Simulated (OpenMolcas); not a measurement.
**Multiconfigurational calculation, with input and output: Co²⁺**

Co²⁺, among 6 point charges of −2.2 e at 1.86 Å, octahedron (Oh), whose field is part of the energies. Computed at this level: state-averaged CASSCF, active space 7 electrons in the shell 3d, basis ANO-RCC-VDZP, DKH2 scalar Hamiltonian, spin-orbit coupling by RASSI with atomic mean-field integrals (OpenMolcas).

## Input file
```
&GATEWAY
Coord
1

Co 0.0 0.0 0.0
Basis=ANO-RCC-VDZP
Group=XYZ
NoMove
AngMom=0.0 0.0 0.0
AMFI
XField
3 Angstrom 0
1.860000 0.000000 0.000000 -2.200000
0.000000 1.860000 0.000000 -2.200000
0.000000 0.000000 1.860000 -2.200000
&SEWARD
&RASSCF
FileOrb=start.orb
Symmetry=1
Spin=4
nActEl=7 0 0
Inactive=3 6
Ras2=5 0
CIRoot=10 10 1
SDav=10
CIMx=300
Iter=120 100
PrWF=0.3
OrbListing=Nothing
MaxOrb=0
>>> COPY $Project.JobIph JOB001
&RASSCF
FileOrb=start.orb
Symmetry=1
Spin=2
nActEl=7 0 0
Inactive=3 6
Ras2=5 0
CIRoot=40 40 1
SDav=40
CIMx=300
Iter=120 100
PrWF=0.3
OrbListing=Nothing
MaxOrb=0
>>> COPY $Project.JobIph JOB002
&RASSI
NrOfJobIphs=2 10 40
1 2 3 4 5 6 7 8 9 10
1 2 3 4 5 6 7 8 9 10 11 12 13 14 15 16 17 18 19 20 21 22 23 24 25 26 27
28 29 30 31 32 33 34 35 36 37 38 39 40
IphNames
JOB001
JOB002
EJob
SpinOrbit
DIPRint=1.0
SOCoupling=1000.0
Subsets=2
Property=9
'ANGMOM' 1 'ANGMOM' 2 'ANGMOM' 3 'MLTPL  1' 1 'MLTPL  1' 2 'MLTPL  1' 3
'AMFI' 1 'AMFI' 2 'AMFI' 3
SOProperty=3
'ANGMOM' 1 'ANGMOM' 2 'ANGMOM' 3
```

The file start.orb holds starting orbitals from an earlier step. A driver script formed the levels outside the program, from RASSI's spin-orbit matrix and the active-space energies, averaged over the components of each term or state.

Launched with:
```bash
OMP_NUM_THREADS=1 MOLCAS_MEM=1689 MOLCAS_PROJECT=a pymolcas a.inp > a.log  # once for each step of the input, in one work folder
```

## Log (extracts)
```
--- SEWARD ---
Basis set label: CO.ANO-RCC...5S4P2D1F.

      Electronic valence basis set:
      ------------------
      Associated Effective Charge  27.000000 au
      Associated Actual Charge     27.000000 au
      Nuclear Model: Point charge

      Shell  nPrim  nBasis  Cartesian Spherical Contaminant
         s      21       5        X
         p      15       4        X
         d      10       2                 X
         f       6       1                 X
                  Relativistic Douglas-Kroll-Hess integrals:
                    - DKH order of Hamiltonian: 2
                    - DKH order of Properties : 0
                  Atomic mean-field integrals
--- RASSCF ---
Wave function specifications:
      -----------------------------

      Number of closed shell electrons          18
      Number of electrons in active shells       7
      Max number of holes in RAS1 space          0
      Max nr of electrons in RAS3 space          0
      Number of inactive orbitals                9
      Number of active orbitals                  5
      Number of secondary orbitals              20
      Spin quantum number                      1.5
      State symmetry                             1
Orbital specifications:
      -----------------------

      Symmetry species                           1   2
                                                ag  au
      Frozen orbitals                            0   0
      Inactive orbitals                          3   6
      Active orbitals                            5   0
      RAS1 orbitals                              0   0
      RAS2 orbitals                              5   0
      RAS3 orbitals                              0   0
      Secondary orbitals                         7  13
      Deleted orbitals                           0   0
      Number of basis functions                 15  19
      Number of CSFs                            10
      Number of root(s) required                10
      Iter CI   SX   CI       RASSCF       Energy    max ROT     max BLB   max BLB  Level Ln srch  Step   QN
          iter iter root      energy       change     param      element    value   shift minimum  type update
 Nr of preliminary CI iterations:   1
      Total energies have been shifted. Add                -1000.00 au
        1   1    6    0  -398.45756454    0.00E+00  -6.29E-02    6  13 1  2.62E-01*  1.19   0.00    SX    NO
        2   1    6    0  -398.50690801   -4.93E-02*  1.20E-02    4  10 2  1.10E-01*  1.35   0.00    SX    NO
        3   1    5    0  -398.51199029   -5.08E-03* -8.66E-03    6  13 1  3.61E-02*  1.31   0.00    SX    NO
        4   1    5    0  -398.51284795   -8.58E-04* -3.17E-03    8  15 1  1.32E-02*  1.32   0.00    SX    NO
        5   1    4    0  -398.51308699   -2.39E-04* -3.55E-03    6  13 1  8.98E-03*  1.32   2.13    LS   YES
        6   1    5    0  -398.51318113   -9.41E-05*  1.56E-03    6  12 2 -7.63E-03*  1.32   1.01    QN   YES
        7   1    4    0  -398.51320595   -2.48E-05*  2.23E-04    5  12 1 -9.27E-04*  1.32   0.97    QN   YES
        8   1    4    0  -398.51320728   -1.33E-06* -1.36E-04    4  10 2 -3.57E-04*  1.32   1.61    LS   YES
        9   1    4    0  -398.51320750   -2.22E-07* -1.97E-05    6   9 2  1.35E-04*  1.32   1.00    QN   YES
       10   1    3    0  -398.51320751   -1.25E-08* -5.22E-06    6   9 2  3.54E-05   1.32   1.15    QN   YES
       11   1    3    0  -398.51320751   -7.47E-10   1.24E-06    6  12 2  8.13E-06   1.32   1.22    QN   YES
      Convergence after 11 iterations
       12   1    3    0  -398.51320751   -4.66E-11   1.24E-06    6  12 2  8.66E-07   1.32   1.22    QN   YES
      Natural orbitals and occupation numbers for root  1
      sym 1:   1.098069   1.901931   1.000000   1.901931   1.098069
      Natural orbitals and occupation numbers for root  2
      sym 1:   1.930246   1.069754   1.069754   1.930246   1.000000
      Natural orbitals and occupation numbers for root  3
      sym 1:   1.066981   1.933019   1.000000   1.066981   1.933019
::    RASSCF root number  1 Total energy:  -1398.56206656
::    RASSCF root number  2 Total energy:  -1398.56206656
::    RASSCF root number  3 Total energy:  -1398.56206656
::    RASSCF root number  4 Total energy:  -1398.53124705
::    RASSCF root number  5 Total energy:  -1398.53124705
::    RASSCF root number  6 Total energy:  -1398.53124705
::    RASSCF root number  7 Total energy:  -1398.49377970
::    RASSCF root number  8 Total energy:  -1398.45278486
::    RASSCF root number  9 Total energy:  -1398.45278486
::    RASSCF root number 10 Total energy:  -1398.45278486
--- RASSCF ---
Wave function specifications:
      -----------------------------

      Number of closed shell electrons          18
      Number of electrons in active shells       7
      Max number of holes in RAS1 space          0
      Max nr of electrons in RAS3 space          0
      Number of inactive orbitals                9
      Number of active orbitals                  5
      Number of secondary orbitals              20
      Spin quantum number                      0.5
      State symmetry                             1
Orbital specifications:
      -----------------------

      Symmetry species                           1   2
                                                ag  au
      Frozen orbitals                            0   0
      Inactive orbitals                          3   6
      Active orbitals                            5   0
      RAS1 orbitals                              0   0
      RAS2 orbitals                              5   0
      RAS3 orbitals                              0   0
      Secondary orbitals                         7  13
      Deleted orbitals                           0   0
      Number of basis functions                 15  19
      Number of CSFs                            40
      Number of root(s) required                40
      Iter CI   SX   CI       RASSCF       Energy    max ROT     max BLB   max BLB  Level Ln srch  Step   QN
          iter iter root      energy       change     param      element    value   shift minimum  type update
 Nr of preliminary CI iterations:   1
      Total energies have been shifted. Add                -1000.00 au
        1   1    3    0  -398.39242013    0.00E+00   3.80E-03    6  13 1 -1.57E-02*  1.31   0.00    SX    NO
        2   1    5    0  -398.39274407   -3.24E-04*  7.33E-04    4  10 2 -1.02E-02*  1.30   0.00    SX    NO
        3   1    5    0  -398.39278126   -3.72E-05*  4.15E-04    6  13 1 -1.72E-03*  1.30   0.00    SX    NO
        4   1    4    0  -398.39278662   -5.36E-06* -1.07E-04    4  10 2 -1.16E-03*  1.30   0.00    SX    NO
        5   1    4    0  -398.39278748   -8.61E-07*  6.64E-05    4  10 2 -3.24E-04*  1.30   1.62    LS   YES
        6   1    4    0  -398.39278763   -1.48E-07*  4.36E-05    4  10 2  1.98E-04*  1.30   1.00    QN   YES
        7   1    4    0  -398.39278766   -2.79E-08*  8.66E-06    7  14 1  3.93E-05   1.30   0.88    QN   YES
        8   1    5    0  -398.39278766   -1.46E-09  -4.98E-06    7  14 1  1.20E-05   1.30   1.37    QN   YES
      Convergence after  8 iterations
        9   1    5    0  -398.39278766   -3.35E-10  -4.98E-06    6  13 1 -5.68E-06   1.30   1.37    QN   YES
      Natural orbitals and occupation numbers for root  1
      sym 1:   0.188141   1.919219   1.020829   1.954748   1.917063
      Natural orbitals and occupation numbers for root  2
      sym 1:   1.020829   1.941468   0.188141   1.905939   1.943624
      Natural orbitals and occupation numbers for root  3
      sym 1:   1.022574   1.907758   1.092208   1.069681   1.907780
::    RASSCF root number  1 Total energy:  -1398.49005561
::    RASSCF root number  2 Total energy:  -1398.49005561
::    RASSCF root number  3 Total energy:  -1398.46947239
::    RASSCF root number  4 Total energy:  -1398.46947239
::    RASSCF root number  5 Total energy:  -1398.46947239
::    RASSCF root number  6 Total energy:  -1398.46607004
::    RASSCF root number  7 Total energy:  -1398.46607003
::    RASSCF root number  8 Total energy:  -1398.46607003
::    RASSCF root number  9 Total energy:  -1398.44986353
::    RASSCF root number 10 Total energy:  -1398.44074438
::    RASSCF root number 11 Total energy:  -1398.44074438
::    RASSCF root number 12 Total energy:  -1398.44074438
::    RASSCF root number 13 Total energy:  -1398.42786705
::    RASSCF root number 14 Total energy:  -1398.42786705
::    RASSCF root number 15 Total energy:  -1398.42786705
::    RASSCF root number 16 Total energy:  -1398.42752862
::    RASSCF root number 17 Total energy:  -1398.42752862
::    RASSCF root number 18 Total energy:  -1398.42752862
::    RASSCF root number 19 Total energy:  -1398.41848482
::    RASSCF root number 20 Total energy:  -1398.41848482
::    RASSCF root number 21 Total energy:  -1398.40298856
::    RASSCF root number 22 Total energy:  -1398.40298856
::    RASSCF root number 23 Total energy:  -1398.40298855
::    RASSCF root number 24 Total energy:  -1398.40036681
::    RASSCF root number 25 Total energy:  -1398.40036681
::    RASSCF root number 26 Total energy:  -1398.39968886
::    RASSCF root number 27 Total energy:  -1398.39968885
::    RASSCF root number 28 Total energy:  -1398.39968885
::    RASSCF root number 29 Total energy:  -1398.34478922
::    RASSCF root number 30 Total energy:  -1398.34478922
--- RASSI ---
SPIN-FREE ENERGIES:
  (Shifted by EMIN (a.u.) =      -1398.5620665572)

 SF State       Relative EMIN(au)   Rel lowest level(eV)    D:o, cm**(-1)      L_eff

     1             0.0000000000        0.0000000000              0.0000         3.0
     2             0.0000000000        0.0000000000              0.0000         3.0
     3             0.0000000000        0.0000000000              0.0000         3.0
     4             0.0308195069        0.8386415067           6764.0999         3.0
     5             0.0308195069        0.8386415067           6764.0999         3.0
     6             0.0308195069        0.8386415067           6764.0999         3.0
     7             0.0682868524        1.8581799174          14987.2318         3.0
    11             0.0720109492        1.9595177532          15804.5765         4.0
    12             0.0720109497        1.9595177660          15804.5766         4.0
    13             0.0925941683        2.5196156768          20322.0709         4.3
    14             0.0925941697        2.5196157152          20322.0713         4.3
    15             0.0925941697        2.5196157152          20322.0713         4.3
    16             0.0959965218        2.6121984324          21068.8012         3.9
    17             0.0959965236        2.6121984825          21068.8016         3.9
    18             0.0959965236        2.6121984825          21068.8016         3.9
    10             0.1092816939        2.9737063834          23984.5595         1.1
     8             0.1092816939        2.9737063834          23984.5595         1.1
     9             0.1092816939        2.9737063834          23984.5595         1.1
    19             0.1122030285        3.0531999456          24625.7183         4.0
    20             0.1213221731        3.3013445129          26627.1392         2.8
    21             0.1213221745        3.3013445498          26627.1395         2.8
    22             0.1213221745        3.3013445498          26627.1395         2.8
    23             0.1341995052        3.6517545700          29453.3869         4.4
    24             0.1341995067        3.6517546110          29453.3873         4.4
    25             0.1341995067        3.6517546110          29453.3873         4.4
    26             0.1345379407        3.6609638698          29527.6649         4.7
    27             0.1345379412        3.6609638832          29527.6651         4.7
    28             0.1345379412        3.6609638832          29527.6651         4.7
    29             0.1435817406        3.9070582003          31512.5496         4.1
    30             0.1435817419        3.9070582371          31512.5499         4.1
    31             0.1590780019        4.3287329519          34913.5858         3.1
    32             0.1590780019        4.3287329519          34913.5858         3.1
    33             0.1590780044        4.3287330214          34913.5864         3.1
    34             0.1616997440        4.4000741911          35488.9917         3.4
    35             0.1616997446        4.4000742052          35488.9918         3.4
    36             0.1623777002        4.4185223185          35637.7859         4.2
    37             0.1623777031        4.4185223959          35637.7865         4.2
    38             0.1623777031        4.4185223959          35637.7865         4.2
    39             0.2172773338        5.9124174530          47686.8627         3.0
    40             0.2172773355        5.9124174989          47686.8631         3.0
Eigenvalues of complex Hamiltonian:
   -----------------------------------
  (Shifted by EMIN (a.u.) =      -1398.5620665572)

 SO State       Relative EMIN(au)   Rel lowest level(eV)    D:o, cm**(-1)     J-value

     1            -0.0031267812        0.0000000000              0.0000         3.5
     2            -0.0031267812        0.0000000000              0.0000         3.5
     3            -0.0014886546        0.0445756954            359.5272         2.7
     4            -0.0014886546        0.0445756953            359.5272         2.6
     5            -0.0014886546        0.0445756954            359.5272         3.5
     6            -0.0014886546        0.0445756954            359.5272         3.6
     7             0.0012090500        0.1179839774            951.6050         2.5
     8             0.0012090500        0.1179839774            951.6050         2.5
     9             0.0012090500        0.1179839773            951.6050         2.4
    10             0.0012090500        0.1179839773            951.6050         2.4
    11             0.0016406774        0.1297291587           1046.3362         2.3
    12             0.0016406774        0.1297291587           1046.3362         2.3
    13             0.0302016329        0.9069123506           7314.7414         2.9
    14             0.0302016329        0.9069123506           7314.7414         2.9
    15             0.0304420584        0.9134546620           7367.5087         2.9
    16             0.0304420584        0.9134546620           7367.5087         2.9
    17             0.0304420584        0.9134546620           7367.5087         2.6
    18             0.0304420584        0.9134546620           7367.5087         2.6
    19             0.0309088048        0.9261554776           7469.9477         2.6
    20             0.0309088048        0.9261554775           7469.9477         2.8
    21             0.0309088048        0.9261554776           7469.9477         2.6
    22             0.0309088048        0.9261554775           7469.9477         2.8
    23             0.0317725419        0.9496589602           7659.5161         2.5
    24             0.0317725419        0.9496589602           7659.5161         2.5
    25             0.0683642695        1.9453705944          15690.4720         2.5
    26             0.0683642695        1.9453705943          15690.4720         2.7
    27             0.0683642695        1.9453705943          15690.4720         2.7
    28             0.0683642695        1.9453705944          15690.4720         2.5
    29             0.0717890972        2.0385649038          16442.1348         2.9
    30             0.0717890972        2.0385649038          16442.1348         2.9
    31             0.0717890977        2.0385649161          16442.1349         3.6
    32             0.0717890977        2.0385649161          16442.1349         3.6
    33             0.0914005636        2.5722200898          20746.3542         4.1
    34             0.0914005636        2.5722200898          20746.3542         4.1
    35             0.0914005641        2.5722201052          20746.3543         3.0
    36             0.0914005641        2.5722201052          20746.3543         3.0
    37             0.0937234219        2.6354282858          21256.1626         3.5
    38             0.0937234219        2.6354282858          21256.1626         3.5
    39             0.0959040926        2.6947673591          21734.7645         2.9
    40             0.0959040926        2.6947673591          21734.7645         2.9
    41             0.0959040928        2.6947673634          21734.7646         3.4
Weights of the five most important spin-orbit-free states for each spin-orbit state.

 SO State  Total energy (au)           Spin-free states, spin, and weights
 -------------------------------------------------------------------------------------------------------
    1        -0.003127       2 1.5  0.3323    3 1.5  0.3323    1 1.5  0.3323   19 0.5  0.0008    5 1.5  0.0006
    2        -0.003127       2 1.5  0.3323    3 1.5  0.3323    1 1.5  0.3323   19 0.5  0.0008    4 1.5  0.0006
    3        -0.001489       3 1.5  0.4800    2 1.5  0.4219    1 1.5  0.0905    5 1.5  0.0023    4 1.5  0.0023
    4        -0.001489       3 1.5  0.4608    2 1.5  0.4419    1 1.5  0.0896    5 1.5  0.0023    4 1.5  0.0023
    5        -0.001489       1 1.5  0.5706    2 1.5  0.2448    3 1.5  0.1769    6 1.5  0.0025    4 1.5  0.0020
    6        -0.001489       1 1.5  0.5724    2 1.5  0.2146    3 1.5  0.2053    6 1.5  0.0025    4 1.5  0.0020
    7         0.001209       3 1.5  0.4809    2 1.5  0.3933    1 1.5  0.1116    6 1.5  0.0065    5 1.5  0.0032
    8         0.001209       3 1.5  0.4465    2 1.5  0.4446    1 1.5  0.0947    6 1.5  0.0066    4 1.5  0.0028
    9         0.001209       1 1.5  0.5493    2 1.5  0.2618    3 1.5  0.1747    4 1.5  0.0057    5 1.5  0.0048
   10         0.001209       1 1.5  0.5588    2 1.5  0.2147    3 1.5  0.2123    5 1.5  0.0054    4 1.5  0.0053
   11         0.001641       1 1.5  0.3325    3 1.5  0.3325    2 1.5  0.3325    4 1.5  0.0007    5 1.5  0.0007
   12         0.001641       1 1.5  0.3325    3 1.5  0.3325    2 1.5  0.3325    5 1.5  0.0007    4 1.5  0.0007
```

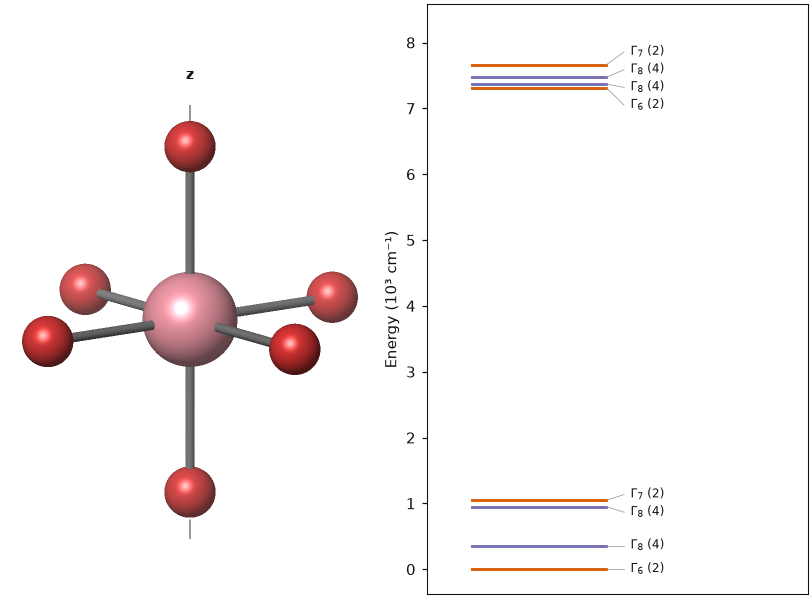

Fig. 1: Co²⁺ (3d⁷) among 6 point charges of −2.2 e at 1.86 Å, arranged as: octahedron (Oh), with its levels. Labels give the representation in O, Td, D4 or D3 as the site allows (double group for half-integer spin) where it could be assigned and, in brackets, the degeneracy; spin-free states, where drawn, share the zero of the spin-orbit levels. The ground level is Γ₆, a Kramers doublet, 100 % from states of spin multiplicity 4. Its principal g values are 4.48, 4.48 and 4.48, isotropic. The next level lies at 360 cm⁻¹ (Γ₈).

## Key numbers

```
                                 quantity                      value
                                  outcome                  converged
      energy of the lowest spin-free term        −1398.56207 hartree
    energy of the lowest spin-orbit level        −1398.56519 hartree
largest spread among components of a term                   0.0 cm⁻¹
                                 hardware  1 CPU thread, shared host
                                wall time                       14 s
```

## Notes

Without dynamic correlation the splittings between terms come out too large, often by 20 to 50 %. Caveats: point charges lack covalency, field too small at true ligand charges; small active space favours high spin, ground spin may be wrong.
